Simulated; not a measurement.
Run report: YbGd$_{3}$Cu$_{16}$Ni$_{4}$, single-point calculation (part 1 of 2)

- system: YbGd$_{3}$Cu$_{16}$Ni$_{4}$ (24 atoms in the cell)
- method: DFT PBE, scalar-relativistic, plane waves, PAW, spin-polarised

The structure derives from a Materials Project entry. It belongs to a series of runs on one base structure; here: search for the state of the open shells. Figures and captions count atoms from 1; the log counts them from 0 in places.

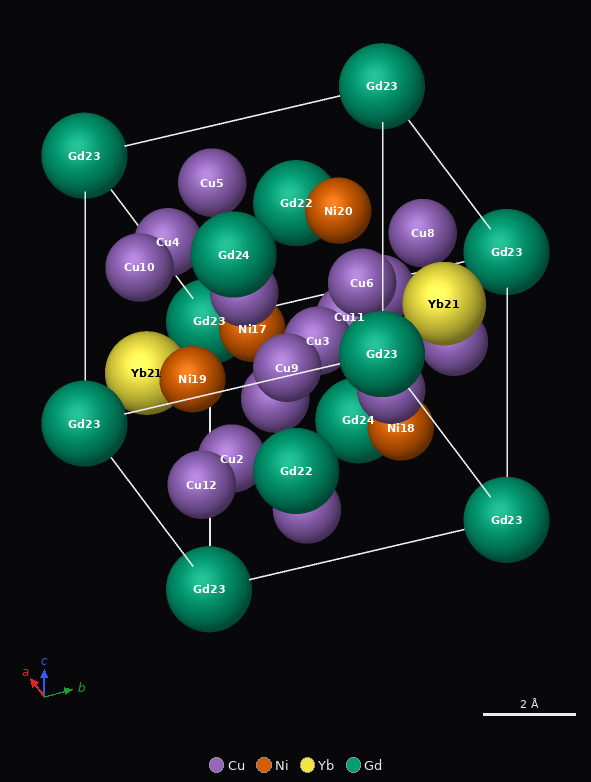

**Figure 1.** The structure as given in the input (spheres-only view of the cell of the calculation, seen at an oblique angle; atoms are numbered from 1 in the order of the input). An atom can appear more than once, as a periodic image.

## Input file
```yaml
crystal:
  lattice:
    - [0.0, 0.0, -7.0242686581]
    - [0.0, 7.0242686581, 0.0]
    - [7.0242686581, 0.0, 0.0]
  atoms:
    - { symbol: Cu, position: [0.1234691142, 0.6252842707, 0.88152285] }
    - { symbol: Cu, position: [0.1251634806, 0.1258673974, 0.3765864409] }
    - { symbol: Cu, position: [0.6231288915, 0.6234408531, 0.3792393551] }
    - { symbol: Cu, position: [0.6273312041, 0.1219580934, 0.8742376728] }
    - { symbol: Cu, position: [0.8807085807, 0.3766783824, 0.8742200942] }
    - { symbol: Cu, position: [0.8694668196, 0.8758093926, 0.3780608978] }
    - { symbol: Cu, position: [0.3759173702, 0.3768291768, 0.3804417834] }
    - { symbol: Cu, position: [0.3771764617, 0.8733521865, 0.8687797016] }
    - { symbol: Cu, position: [0.8737156227, 0.6258630633, 0.1228043209] }
    - { symbol: Cu, position: [0.8731549398, 0.1291191973, 0.626240678] }
    - { symbol: Cu, position: [0.374729008, 0.626154346, 0.6196033112] }
    - { symbol: Cu, position: [0.3742108545, 0.1290861836, 0.1240228425] }
    - { symbol: Cu, position: [0.1207854848, 0.3766759651, 0.1241442051] }
    - { symbol: Cu, position: [0.1247954069, 0.8723336571, 0.6192708011] }
    - { symbol: Cu, position: [0.6242308238, 0.3769656689, 0.6223100444] }
    - { symbol: Cu, position: [0.6294761939, 0.8728183006, 0.1283441528] }
    - { symbol: Ni, position: [0.2539315633, 0.248668421, 0.7494388547] }
    - { symbol: Ni, position: [0.2542592821, 0.7481576842, 0.2512530015] }
    - { symbol: Ni, position: [0.7510641361, 0.2556720997, 0.2520661151] }
    - { symbol: Ni, position: [0.7493164637, 0.7453328455, 0.7554872665] }
    - { symbol: Yb, position: [0.5013449845, -0.0023919494, 0.4963175053], spin: -1.0 }
    - { symbol: Gd, position: [0.5030722194, 0.5006475785, -0.0007601754], spin: -7.0 }
    - { symbol: Gd, position: [1.0031140727, -0.0016690868, -0.0028668519], spin: -7.0 }
    - { symbol: Gd, position: [1.0013897427, 0.4991275388, 0.4993618761], spin: -7.0 }
basis:
  ecutwfc: 420
kpoints:
  mp_grid: { grid: [1, 1, 1], shift: [0.0, 0.0, 0.0] }
hamiltonian:
  xc: pbe
scf:
  occupations: { method: gaussian, width: 0.05 }
output:
  forces: true
  stress: true
  eigenvalues: true
  populations: true
  hubbard: { sites: [{ species: Gd, l: f }, { species: Yb, l: f }] }
magnetization:
  spin_polarized: true
```

Command:
```bash
dft run input.yaml --threads 8 --pin off --max-ram 14336MiB --backend cpu --events-out ev --progress --plain --runs-dir out
```

## Output
```
Warning: where an SCF of this run starts from atoms to list the orders of its open shells, Yb (site 20, from 0) starts with -0.44 μB on its 4f shell and -0.44 μB on its 5d shell, in the place of the -1.00 μB that the deck gives it: its open shells can hold no more by Hund's first rule. To start from spheres of the given moment, type scf.initial_density.shell_occupations: []
Yb: projections on atomic orbitals take those of the free atom [Kr 4d10] 4f14 5s2 5p6 5d0 6s2, of charge +0.00 (hamiltonian.pseudopotentials.projection_atoms); the dataset's partial waves leave at most 1.5e-4 of an orbital's norm unspanned inside its sphere
Gd: projections on atomic orbitals take those of the free atom [Kr 4d10] 4f7 5s2 5p6 5d1 6s2, of charge +0.00 (hamiltonian.pseudopotentials.projection_atoms); the dataset's partial waves leave at most 2.5e-4 of an orbital's norm unspanned inside its sphere
Engine: dft, x86_64-unknown-linux-gnu
Pseudopotentials: kind: paw
Pseudopotential: Cu, paw, valence charge 19, recommended cutoff 420 eV (normal), Cu.paw
Pseudopotential: Ni, paw, valence charge 18, recommended cutoff 420 eV (normal), Ni.paw
Pseudopotential: Yb, paw, valence charge 24, recommended cutoff 420 eV (normal), Yb.paw
Pseudopotential: Gd, paw, valence charge 18, recommended cutoff 420 eV (normal), Gd.paw
Functional definition: PBE
  parameter kappa = 0.804
  parameter beta = 0.06672455060314922
  exchange = pbe_x(kappa = kappa, mu = beta*pi^2/3)
  correlation = pbe_c(beta = beta)
Crystal: 24 atoms, lattice volume = 346.580 Å³
Basis set: ecut = 420 eV, 6763 PW (Γ), exchange–correlation on 96×96×96 points (8 copies of the dense FFT grid, shifted against one another)
Bands: 286, of which v1, the nominal top of the filled ones, is band 227 counted from 1 (226 counted from 0)
Symmetry: 1 space group operations
Space group: P1 (ITA 1), of the structure as read, at distance tolerance 7.0e-5 Å
Magnetic group: BNS 1.1 (UNI 1), of the structure as read, at distance tolerance 7.0e-5 Å
k-points: 1
Non-local potential: Cu, projectors of the file, l = 0: 3, l = 1: 2, l = 2: 3, l = 3: 1
Non-local potential: Ni, projectors of the file, l = 0: 3, l = 1: 2, l = 2: 3, l = 3: 1
Non-local potential: Yb, projectors of the file, l = 0: 3, l = 1: 2, l = 2: 2, l = 3: 3
Non-local potential: Gd, projectors of the file, l = 0: 3, l = 1: 2, l = 2: 2, l = 3: 3
PAW form: soft (Blöchl's): semilocal exchange-correlation on the pseudo side does not see the compensation charge
PAW one-centre angular grid: Cu, 590 points (default); XC on 64 Gauss nodes
PAW one-centre angular grid: Ni, 590 points (default); XC on 64 Gauss nodes
PAW one-centre angular grid: Yb, 590 points (default); XC on 64 Gauss nodes
PAW one-centre angular grid: Gd, 590 points (default); XC on 64 Gauss nodes
Initial density: superposition of atomic densities (chi_scale 0.1, normalization cell, long waves kept (reshape's long-wave potential 0.04 eV rms))
Starting moments: Σ|m| = 22 μB on 4 of 24 sites
Initial wavefunctions: pseudopotential atomic-orbital guess
Functional: x = pbe(κ = 0.804, μ = 0.2195149727645171), c = pbe(β = 0.06672455060314922)
SCF iter   1: F=—  HF=-171211.971429 eV  |F-HF|=—  |Δ(HF+E_count)|=         —  Δρ=2.50e-1 (↑2.50e-1 ↓2.47e-1)  dr2=7.44e2  dr2_m=9.69e-1  M=-23.010 μB ∫|m|=23.323 μB  β_m=0.30  ethr=3.10e-3  ⟨swp⟩=4.0  Hψ=2211  notcnv=0  defer=5
Mixer restart at iter 1: flushing history
preconditioner: auto → Kerker (q_TF=auto, 2.854 Å⁻¹)  [metal: Δε(μ)=0.006 eV  Ē_g=7.734 eV  σ=0.050 eV  W_gap=0.07  n_scr=146 (ndim 8)  ℏωp=33.7 eV  f_vac=0.000  D(μ)=82.52/eV (n_scr^D=1646)]
spin=Collinear: Kerker preconditioning applied to the charge; magnetization (m = ρ↑ − ρ↓) channel mixes plain (no charge-response kernel on spin).
SCF iter   2: F=—  HF=-171172.278523 eV  |F-HF|=—  |Δ(HF+E_count)|=    3.97e1  Δρ=7.66e-2 (↑7.66e-2 ↓7.52e-2)  dr2=3.73e1  dr2_m=7.64e-1  M=-21.575 μB ∫|m|=22.387 μB  β_m=0.27  ethr=3.10e-3  ⟨swp⟩=3.0  Hψ=1462  notcnv=0  defer=73
SCF iter   3: F=—  HF=-171154.492976 eV  |F-HF|=—  |Δ(HF+E_count)|=    1.78e1  Δρ=3.50e-2 (↑3.33e-2 ↓3.50e-2)  dr2=2.49e1  dr2_m=1.19e0  M=-20.004 μB ∫|m|=21.543 μB  β_m=0.37  ethr=3.10e-3  ⟨swp⟩=3.5  Hψ=1185  notcnv=0  defer=74
SCF iter   4: F=—  HF=-171152.492391 eV  |F-HF|=—  |Δ(HF+E_count)|=    2.00e0  Δρ=3.08e-2 (↑2.89e-2 ↓3.08e-2)  dr2=1.48e1  dr2_m=3.11e-1  M=-20.151 μB ∫|m|=21.697 μB  β_m=0.39  ethr=3.10e-3  ⟨swp⟩=3.0  Hψ=1142  notcnv=0  defer=82
SCF iter   5: F=—  HF=-171151.816772 eV  |F-HF|=—  |Δ(HF+E_count)|=   6.76e-1  Δρ=2.42e-2 (↑2.42e-2 ↓2.37e-2)  dr2=7.25e0  dr2_m=9.05e-2  M=-20.501 μB ∫|m|=21.855 μB  β_m=0.35  ethr=3.10e-3  ⟨swp⟩=3.0  Hψ=966  notcnv=0  defer=82
SCF iter   6: F=—  HF=-171151.373997 eV  |F-HF|=—  |Δ(HF+E_count)|=   4.43e-1  Δρ=1.26e-2 (↑1.26e-2 ↓1.14e-2)  dr2=1.71e0  dr2_m=7.72e-2  M=-20.786 μB ∫|m|=21.988 μB  β_m=0.67  ethr=1.60e-3  ⟨swp⟩=2.5  Hψ=1149  notcnv=0  defer=80
SCF iter   7: F=—  HF=-171152.259434 eV  |F-HF|=—  |Δ(HF+E_count)|=   8.85e-1  Δρ=1.79e-2 (↑1.68e-2 ↓1.79e-2)  dr2=2.58e0  dr2_m=2.74e-2  M=-21.560 μB ∫|m|=22.364 μB  β_m=0.54  ethr=3.76e-4  ⟨swp⟩=3.5  Hψ=954  notcnv=0  defer=80
SCF iter   8: F=—  HF=-171151.951634 eV  |F-HF|=—  |Δ(HF+E_count)|=   3.08e-1  Δρ=4.70e-3 (↑4.56e-3 ↓4.70e-3)  dr2=1.83e-1  dr2_m=1.92e-2  M=-21.579 μB ∫|m|=22.346 μB  β_m=0.68  ethr=3.76e-4  ⟨swp⟩=4.0  Hψ=1042  notcnv=0  defer=81
SCF iter   9: F=—  HF=-171151.998122 eV  |F-HF|=—  |Δ(HF+E_count)|=         —  Δρ=5.30e-3 (↑4.89e-3 ↓5.30e-3)  dr2=2.46e-1  dr2_m=5.71e-3  M=-21.654 μB ∫|m|=22.358 μB  β_m=0.68  ethr=4.03e-5  ⟨swp⟩=2.5  Hψ=1073  notcnv=0  defer=81
Mixer restart at iter 9: flushing history
SCF iter  10: F=—  HF=-171152.086550 eV  |F-HF|=—  |Δ(HF+E_count)|=   8.84e-2  Δρ=7.06e-3 (↑7.06e-3 ↓6.83e-3)  dr2=4.26e-1  dr2_m=3.24e-3  M=-21.681 μB ∫|m|=22.366 μB  β_m=0.39  ethr=4.03e-5  ⟨swp⟩=3.0  Hψ=1089  notcnv=0  defer=81
SCF iter  11: F=—  HF=-171151.978572 eV  |F-HF|=—  |Δ(HF+E_count)|=   1.08e-1  Δρ=1.85e-3 (↑1.52e-3 ↓1.85e-3)  dr2=2.19e-2  dr2_m=3.33e-3  M=-21.700 μB ∫|m|=22.363 μB  β_m=0.36  ethr=4.03e-5  ⟨swp⟩=2.0  Hψ=1143  notcnv=0  defer=81
SCF iter  12: F=—  HF=-171151.978982 eV  |F-HF|=—  |Δ(HF+E_count)|=   4.10e-4  Δρ=1.32e-3 (↑7.30e-4 ↓1.32e-3)  dr2=8.41e-3  dr2_m=1.91e-3  M=-21.767 μB ∫|m|=22.365 μB  β_m=0.64  ethr=4.81e-6  ⟨swp⟩=2.0  Hψ=1045  notcnv=0  defer=81
SCF iter  13: F=—  HF=-171151.982713 eV  |F-HF|=—  |Δ(HF+E_count)|=   3.73e-3  Δρ=7.93e-4 (↑7.93e-4 ↓7.66e-4)  dr2=4.35e-3  dr2_m=5.14e-4  M=-21.850 μB ∫|m|=22.375 μB  β_m=0.70  ethr=1.85e-6  ⟨swp⟩=3.0  Hψ=1036  notcnv=0  defer=81
SCF iter  14: F=—  HF=-171151.983304 eV  |F-HF|=—  |Δ(HF+E_count)|=   5.91e-4  Δρ=8.35e-4 (↑6.28e-4 ↓8.35e-4)  dr2=4.88e-3  dr2_m=3.13e-4  M=-21.884 μB ∫|m|=22.377 μB  β_m=0.55  ethr=9.58e-7  ⟨swp⟩=2.0  Hψ=1120  notcnv=0  defer=82
SCF iter  15: F=—  HF=-171151.982315 eV  |F-HF|=—  |Δ(HF+E_count)|=   9.89e-4  Δρ=2.58e-4 (↑2.58e-4 ↓2.40e-4)  dr2=2.96e-4  dr2_m=1.31e-4  M=-21.913 μB ∫|m|=22.384 μB  β_m=0.77  ethr=9.58e-7  ⟨swp⟩=2.0  Hψ=908  notcnv=0  defer=85
SCF iter  16: F=—  HF=-171151.982324 eV  |F-HF|=—  |Δ(HF+E_count)|=   8.21e-6  Δρ=1.12e-4 (↑1.10e-4 ↓1.12e-4)  dr2=1.64e-4  dr2_m=3.05e-6  M=-21.948 μB ∫|m|=22.396 μB  β_m=0.88  ethr=6.51e-8  ⟨swp⟩=2.5  Hψ=1157  notcnv=0  defer=85
SCF iter  17: F=—  HF=-171151.982456 eV  |F-HF|=—  |Δ(HF+E_count)|=   1.32e-4  Δρ=2.33e-4 (↑2.11e-4 ↓2.33e-4)  dr2=4.17e-4  dr2_m=2.84e-6  M=-21.945 μB ∫|m|=22.397 μB  β_m=0.64  ethr=3.60e-8  ⟨swp⟩=2.0  Hψ=1027  notcnv=0  defer=85  recentre
SCF iter  18: F=—  HF=-171151.982386 eV  |F-HF|=—  |Δ(HF+E_count)|=   7.01e-5  Δρ=4.93e-5 (↑4.72e-5 ↓4.93e-5)  dr2=2.53e-5  dr2_m=1.01e-6  M=-21.944 μB ∫|m|=22.398 μB  β_m=0.82  ethr=3.60e-8  ⟨swp⟩=2.0  Hψ=1027  notcnv=0  defer=85
SCF iter  19: F=—  HF=-171151.982425 eV  |F-HF|=—  |Δ(HF+E_count)|=   3.87e-5  Δρ=5.17e-5 (↑5.17e-5 ↓4.75e-5)  dr2=2.25e-5  dr2_m=5.28e-7  M=-21.944 μB ∫|m|=22.401 μB  β_m=0.82  ethr=5.58e-9  ⟨swp⟩=3.0  Hψ=1151  notcnv=0  defer=85
SCF iter  20: F=—  HF=-171151.982422 eV  |F-HF|=—  |Δ(HF+E_count)|=   2.70e-6  Δρ=4.05e-5 (↑2.53e-5 ↓4.05e-5)  dr2=1.05e-5  dr2_m=5.94e-7  M=-21.945 μB ∫|m|=22.401 μB  β_m=0.74  ethr=4.97e-9  ⟨swp⟩=2.0  Hψ=1001  notcnv=0  defer=85
SCF iter  21: F=—  HF=-171151.982422 eV  |F-HF|=—  |Δ(HF+E_count)|=   1.35e-7  Δρ=2.24e-5 (↑2.22e-5 ↓2.24e-5)  dr2=4.78e-6  dr2_m=1.95e-7  M=-21.944 μB ∫|m|=22.402 μB  β_m=0.64  ethr=2.31e-9  ⟨swp⟩=3.0  Hψ=1026  notcnv=0  defer=85
SCF iter  22: F=—  HF=-171151.982421 eV  |F-HF|=—  |Δ(HF+E_count)|=   1.04e-6  Δρ=1.28e-5 (↑1.01e-5 ↓1.28e-5)  dr2=1.49e-6  dr2_m=6.85e-8  M=-21.944 μB ∫|m|=22.403 μB  β_m=0.66  ethr=1.05e-9  ⟨swp⟩=2.0  Hψ=1019  notcnv=0  defer=85
SCF iter  23: F=—  HF=-171151.982421 eV  |F-HF|=—  |Δ(HF+E_count)|=   2.08e-8  Δρ=7.40e-6 (↑7.38e-6 ↓7.40e-6)  dr2=5.57e-7  dr2_m=1.87e-8  M=-21.944 μB ∫|m|=22.403 μB  β_m=0.61  ethr=3.28e-10  ⟨swp⟩=2.0  Hψ=1021  notcnv=0  defer=85
SCF iter  24: F=—  HF=-171151.982421 eV  |F-HF|=—  |Δ(HF+E_count)|=   8.90e-8  Δρ=4.23e-6 (↑3.66e-6 ↓4.23e-6)  dr2=1.58e-7  dr2_m=1.06e-8  M=-21.944 μB ∫|m|=22.403 μB  β_m=0.68  ethr=1.23e-10  ⟨swp⟩=2.0  Hψ=954  notcnv=0  defer=85
SCF iter  25: F=—  HF=-171151.982421 eV  |F-HF|=—  |Δ(HF+E_count)|=   9.78e-8  Δρ=2.96e-6 (↑2.76e-6 ↓2.96e-6)  dr2=6.99e-8  dr2_m=5.67e-9  M=-21.945 μB ∫|m|=22.403 μB  β_m=0.55  ethr=3.48e-11  ⟨swp⟩=3.0  Hψ=1029  notcnv=0  defer=85
SCF iter  26: F=—  HF=-171151.982421 eV  |F-HF|=—  |Δ(HF+E_count)|=   1.18e-8  Δρ=2.09e-6 (↑1.66e-6 ↓2.09e-6)  dr2=3.34e-8  dr2_m=2.85e-9  M=-21.945 μB ∫|m|=22.403 μB  β_m=0.64  ethr=1.54e-11  ⟨swp⟩=2.0  Hψ=1024  notcnv=0  defer=85
SCF iter  27: F=—  HF=-171151.982421 eV  |F-HF|=—  |Δ(HF+E_count)|=   2.19e-8  Δρ=1.69e-6 (↑1.36e-6 ↓1.69e-6)  dr2=2.21e-8  dr2_m=1.04e-9  M=-21.945 μB ∫|m|=22.403 μB  β_m=0.58  ethr=7.36e-12  ⟨swp⟩=2.5  Hψ=1028  notcnv=0  defer=85
SCF iter  28: F=—  HF=-171151.982421 eV  |F-HF|=—  |Δ(HF+E_count)|=   1.28e-9  Δρ=1.01e-6 (↑9.60e-7 ↓1.01e-6)  dr2=8.25e-9  dr2_m=3.55e-10  M=-21.945 μB ∫|m|=22.403 μB  β_m=0.58  ethr=4.86e-12  ⟨swp⟩=2.5  Hψ=1028  notcnv=0  defer=85
SCF iter  29: F=-171151.982421 eV  HF=-171151.982421 eV  |F-HF|=1.05e-7  |Δ(HF+E_count)|=   2.04e-9  Δρ=3.62e-6 (↑1.23e-6 ↓3.62e-6)  dr2=8.61e-8  dr2_m=4.89e-9  M=-21.945 μB ∫|m|=22.403 μB  ethr=1.82e-12  ⟨swp⟩=10.5  Hψ=3008  notcnv=0
SCF 1 converged in 29 iterations: F = -171151.982421 eV  dr2 = 8.61e-8
  greatest PAW one-centre occupation: 1.001 electrons in one spin orbital (limit 2), on the Ni atom at site 16 (counted from 0), in its partial waves of l = 1
```

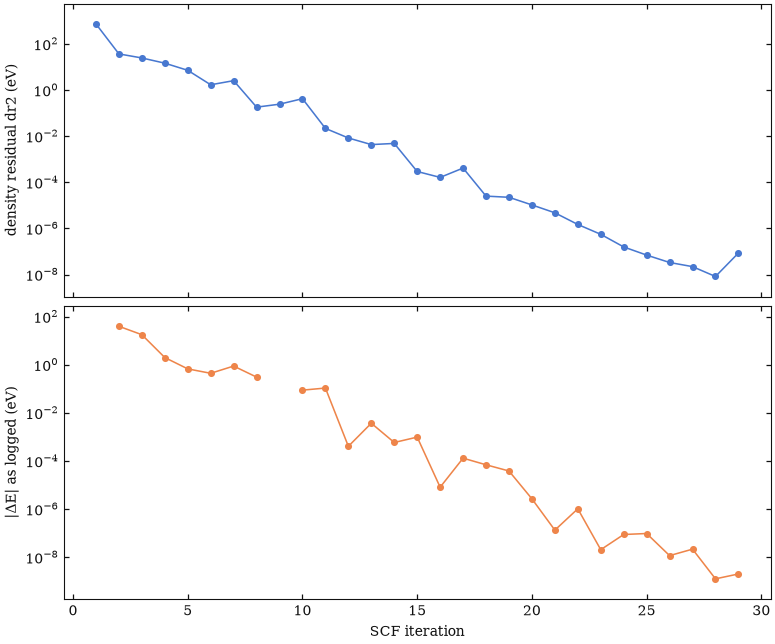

**Figure 2.** Convergence of the self-consistent field: density residual dr2 and size of the energy change against the SCF iteration. The residual falls unevenly and jumps up by a factor of two or more 2 times on the way down.

```
SCF converged after 29 iterations
Magnetization: -21.9449 μB (216.0275 up, 237.9725 down)
Absolute magnetization: 22.4812 μB (∫|ρ↑−ρ↓|, with the PAW one-centre terms)
Spin contamination: 0.2107 ħ² per cell (⟨S²⟩ above its minimum at these occupations)
Per-site moments (μB) at R_I (Å): [(-0.008810555589547934, 1.006207889720382), (-0.016493308641110895, 1.0169197685124767), (-0.018621558759701437, 1.001569772748562), (-0.017334257390315383, 1.0119869203680518), (-0.011035435122457238, 1.0041410647360975), (-0.017793036191219018, 1.0035720192784545), (-0.015762412174307794, 1.0010582816668496), (-0.01406805711513173, 1.017028923056098), (-0.010861570449131289, 1.006207889720382), (-0.01644155569953128, 1.0119869203680518), (-0.013775336004912556, 1.0010582816668496), (-0.017426922057092346, 1.0265743554921407), (-0.009602686789564052, 1.0041410647360975), (-0.015076983409344736, 1.016490277459424), (-0.015447881216530061, 1.0030351787908922), (-0.01783213913033591, 1.0035720192784545), (-0.045566758284680396, 1.1857319344110642), (-0.017950100567614542, 1.1772587538992119), (-0.012777488024115484, 1.1865645601469863), (-0.011963577752995594, 1.175796889152406), (0.14409226268358122, 1.1745939352788788), (-6.987760025491072, 1.1887693988148422), (-6.988070109043331, 1.1841388839485998), (-6.987789386001637, 1.1907673693949903)]
Free energy (F): -171151.982421 eV
Harris-Foulkes:  -171151.982421 eV  (|F-HF|=1.05e-7)
Internal energy: -171151.950347 eV  (E = F + TS)
E sigma→0 (E₀):  -171151.966384 eV
Entropy (-TS):   -0.032074 eV (-1.336 meV/atom)
Fermi energy:    15.920283 eV
--- Per-component energies (eV) ---
  E_band       = -7099.993209
  E_kinetic    = 7504.886480
  E_local      = -95601.862778  (includes V_loc(G=0)·N_el)
  E_nonlocal   = 10137.587329
  E_hartree    = 41786.271041
  E_xc         = -2642.229887
  E_vxc        = -3257.626686  (∫ρ·V_xc dr)
  E_paw        = -59786.357380  (= ΣΔE_a)
  E_vpaw       = -9455.539777  (= ΣTr[D̂ρ^β])
  E_aug_tail   = 0.006563  (compensation charges beyond the density's cutoff)
  E_ewald      = -72550.251715
  E_smearing   = -0.032074  (= −TS)
  E_closure    = 0.000000  (closes the sum)
  Σ components = -171151.982421   (vs F -171151.982421, Δ=0.00e0)
```

Time and hardware: the PBE single point behind this (24 atoms in its input) took 7.2 s of wall time on 8 threads of Intel Xeon 6975P-C (Granite Rapids), with a peak memory of 1 GiB. The host was shared, and the program was a development build.
